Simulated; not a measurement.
## Run report: H₂O, geometry relaxation

- system: H₂O
- method: RKS PBE0-D4/def2-TZVP

Figures and captions count atoms from 1; the log counts them from 0 in places.

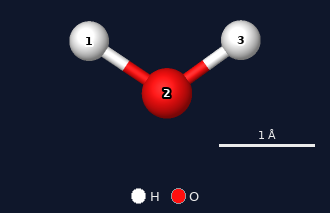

Fig. 1: The structure as given in the input (ball-and-stick view, seen on its broad side; atoms are numbered from 1 in the order of the input). Bond lengths as drawn: H–O 0.96 to 0.99 Å.

Input file:
```yaml
crystal:
  periodic: [false, false, false]
  atoms:
    - {symbol: H, position_ang: [0.747494, -0.553739, 1.266485]}
    - {symbol: O, position_ang: [1.283197, -0.673502, 0.446303]}
    - {symbol: H, position_ang: [2.218707, -0.633245, 0.651182]}
basis:
  gaussian: {orbitals: def2-TZVP}
hamiltonian: {xc: pbe0, dispersion: d4}
relax: {f_tol: 0.005, max_steps: 200}
```

Run on 4 threads of Arm Neoverse V1, 23 GiB of memory available, shared host.

Run as:
```bash
dft run in.yaml --threads 4 --pin off --events-out ev --progress --plain --max-ram 9574MiB
```

Log:
```
Functional definition: PBE0
  name "PBE0"
  cite "Adamo & Barone, J. Chem. Phys. 110, 6158 (1999) doi:10.1063/1.478522"
  cite "Perdew, Burke & Ernzerhof, Phys. Rev. Lett. 77, 3865 (1996) doi:10.1103/PhysRevLett.77.3865"
  parent pbe
  parameter a = 0.25
  parameter kappa = 0.804
  parameter beta = 0.06672455060314922
  exchange = (1 - a)*pbe_x(kappa = kappa, mu = beta*pi^2/3) + a*exact_x
  correlation = pbe_c(beta = beta)
239 factors; their error is unknown
mean field evaluation 1: about -2074.3709 eV, gradient 5.0e1 eV
mean field evaluation 2: about -2069.3665 eV, gradient 7.3e1 eV
mean field evaluation 4: about -2078.2895 eV, gradient 1.8e-1 eV
mean field evaluation 8: about -2078.2933 eV, gradient 1.4e-3 eV
mean field -2078.29326666 eV, -76.3758688319 hartree, gradient 4.1e-5 eV, S^2 0.000000; 0 other end points of the search recorded, 0 dependent functions left out
the calculation of the forces begins
reference -2078.29328075 eV, -76.3758693498 hartree; 5, 5 occupied and 38, 38 virtual orbitals, 239 factors
relax step   1: F+E_penalty+E_count = -2078.29753326 eV  Δ(F+E_penalty+E_count) = +0.000e0 eV  max|allowed force component| = 1.146e0 eV/Å  Δτ_max = 0.0000 Å  (22 SCF iters, accepted)
these checks for a lower state are left out or cut short: starts, cluster_reference, orbital_swaps, neighbouring_geometries, increment
239 factors; their error is unknown
mean field evaluation 16: about -2078.3276 eV, gradient 2.5e-1 eV
mean field -2078.32770343 eV, -76.3771343598 hartree, gradient 1.2e-5 eV, S^2 0.000000; 0 other end points of the search recorded, 0 dependent functions left out
the calculation of the forces begins
reference -2078.32771735 eV, -76.3771348715 hartree; 5, 5 occupied and 38, 38 virtual orbitals, 239 factors
relax step   2: F+E_penalty+E_count = -2078.33194823 eV  Δ(F+E_penalty+E_count) = -3.441e-2 eV  max|allowed force component| = 3.370e-1 eV/Å  Δτ_max = 0.0261 Å  (27 SCF iters, accepted)
these checks for a lower state are left out or cut short: starts, cluster_reference, orbital_swaps, neighbouring_geometries, increment
239 factors; their error is unknown
mean field -2078.33272085 eV, -76.3773187468 hartree, gradient 1.2e-5 eV, S^2 0.000000; 0 other end points of the search recorded, 0 dependent functions left out
the calculation of the forces begins
reference -2078.33273480 eV, -76.3773192593 hartree; 5, 5 occupied and 38, 38 virtual orbitals, 239 factors
relax step   3: F+E_penalty+E_count = -2078.33696860 eV  Δ(F+E_penalty+E_count) = -5.020e-3 eV  max|allowed force component| = 1.480e-1 eV/Å  Δτ_max = 0.0137 Å  (27 SCF iters, accepted)
these checks for a lower state are left out or cut short: starts, cluster_reference, orbital_swaps, neighbouring_geometries, increment
239 factors; their error is unknown
mean field evaluation 32: about -2078.3330 eV, gradient 2.6e-1 eV
mean field -2078.33307646 eV, -76.3773318152 hartree, gradient 1.2e-5 eV, S^2 0.000000; 0 other end points of the search recorded, 0 dependent functions left out
the calculation of the forces begins
reference -2078.33309047 eV, -76.3773323300 hartree; 5, 5 occupied and 38, 38 virtual orbitals, 239 factors
relax step   4: F+E_penalty+E_count = -2078.33733244 eV  Δ(F+E_penalty+E_count) = -3.638e-4 eV  max|allowed force component| = 2.251e-3 eV/Å  Δτ_max = 0.0036 Å  (27 SCF iters, accepted)
```

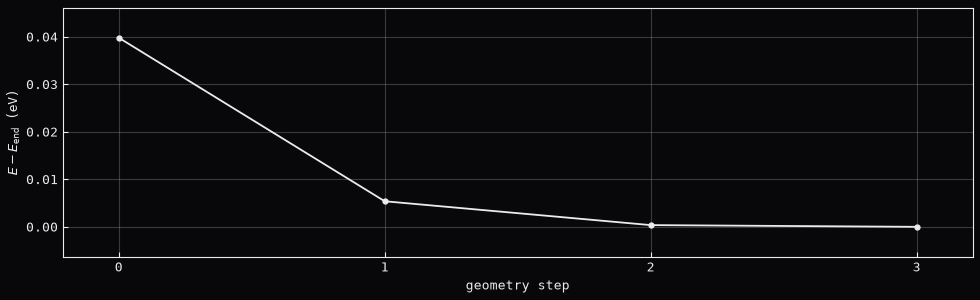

Fig. 2: Progress of the relaxation, step by step (the first geometry is step 0 here and step 1 in the log).

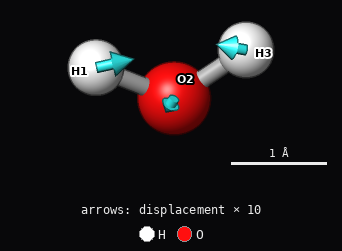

Fig. 3: The starting structure with the displacements as teal arrows, magnified 10 times (ball-and-stick view, seen at a tilt). The two geometries are laid on each other by the best rigid fit. H1 moves most after the best rigid fit: 0.042 Å. By element the largest moves are H 0.042 Å, O 0.021 Å. Among the contacts that change: H1–O2 0.987 → 0.960 Å. Among the angles that change: H1–O2–H3 110.3° → 105.0°. The energy falls by 0.040 eV in 3 geometry steps. Largest force component: 1.1 eV/Å at the start, 0.0023 eV/Å at the end. (Atoms are counted from 1 in the order of the input.)

```
239 factors; their error is unknown
mean field -2078.33307646 eV, -76.3773318152 hartree, gradient 1.2e-5 eV, S^2 0.000000; 1 other end points of the search recorded, 0 dependent functions left out
the calculation of the forces begins
reference -2078.33309047 eV, -76.3773323300 hartree; 5, 5 occupied and 38, 38 virtual orbitals, 239 factors
Total energy: -2078.33734645 eV, -76.3774887343 hartree
Atom 0 at     0.788151    -0.554980     1.255757 Å, force     0.000162    -0.000170    -0.001124 eV/Å
Atom 1 at     1.266929    -0.675696     0.432934 Å, force     0.002089     0.000347     0.002148 eV/Å
Atom 2 at     2.194318    -0.629810     0.675279 Å, force    -0.002251    -0.000178    -0.001025 eV/Å
Dipole moment:     0.165403     0.061427     0.392737 e Å
```

Trajectory as extended XYZ (Å, eV, eV/Å), 4 frames, from step=1 to step=4:
```
3
Properties=species:S:1:pos:R:3:forces:R:3 step=1 energy=-2078.29753
H     0.7475   -0.5537    1.2665    1.1462  -0.1408  -0.9968
O     1.2832   -0.6735    0.4463   -0.9933   0.0812   0.5963
H     2.2187   -0.6332    0.6512   -0.1529   0.0595   0.4006
3
Properties=species:S:1:pos:R:3:forces:R:3 step=2 energy=-2078.33195
H     0.7719   -0.5549    1.2573    0.3370  -0.0206  -0.1566
O     1.2733   -0.6742    0.4426   -0.3121  -0.0103  -0.0480
H     2.2042   -0.6314    0.6641   -0.0249   0.0309   0.2046
3
Properties=species:S:1:pos:R:3:forces:R:3 step=3 energy=-2078.33697
H     0.7854   -0.5552    1.2548   -0.0019   0.0148   0.0973
O     1.2679   -0.6752    0.4364   -0.0053  -0.0226  -0.1480
H     2.1961   -0.6302    0.6728    0.0072   0.0078   0.0507
3
Properties=species:S:1:pos:R:3:forces:R:3 step=4 energy=-2078.33733
H     0.7882   -0.5550    1.2558    0.0002  -0.0002  -0.0011
O     1.2669   -0.6757    0.4329    0.0021   0.0003   0.0021
H     2.1943   -0.6298    0.6753   -0.0023  -0.0002  -0.0010
```

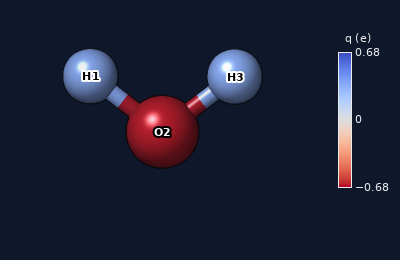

Fig. 4: Mulliken charges, as the colour of each atom (ball-and-stick view, seen on its broad side; atoms are numbered from 1 in the order of the input; Mulliken charges depend strongly on the basis). By element: H +0.32 and O −0.65 e.

Results in brief:

| quantity | value |
| --- | --- |
| outcome | converged |
| total energy | −2078.3373 eV |
| mean-field energy | −2078.3331 eV |
| dispersion energy | −0.0043 eV |
| SCF solution under orbital rotations | stable |
| largest force (length of the vector) at the end | 0.003 eV/Å |
| dipole moment | 2.07 D |
| wall time | 0.65 s (CPU time 1.8 s) |
| peak memory | 0.44 GiB |
